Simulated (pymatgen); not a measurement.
# Simulated X-ray powder pattern of BaPbO₃

BaPbO₃ is orthorhombic, space group Imma (No. 74). The X-ray powder pattern was calculated from the crystal structure from 5° to 50° for Cu Kα radiation (1.5418 Å) (kinematic theory, neutral, spherical atoms, the atoms at rest). Lines under 0.5 % of the strongest are left out.

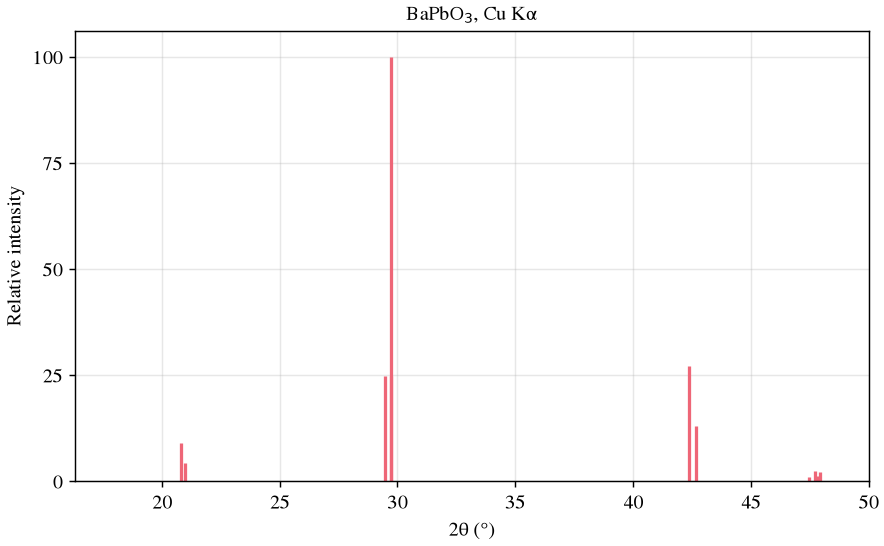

**What d belongs to the highest line, at 2θ = 29.71°?** d = λ / (2 sin θ) = 1.5418 / (2 × sin 14.855°) = 3.007 Å; the planes are (121).

**Where would the line at 42.36° stand with Co Kα radiation (1.79026 Å)?** The spacing stays at 2.134 Å, so sin θ = 1.79026 / (2 × 2.134) = 0.4195 and 2θ = 49.6°.

Measured cost: 2.6 s on 1 thread of Arm Neoverse N1, shared host (pymatgen, X-ray powder pattern, BaPbO3).
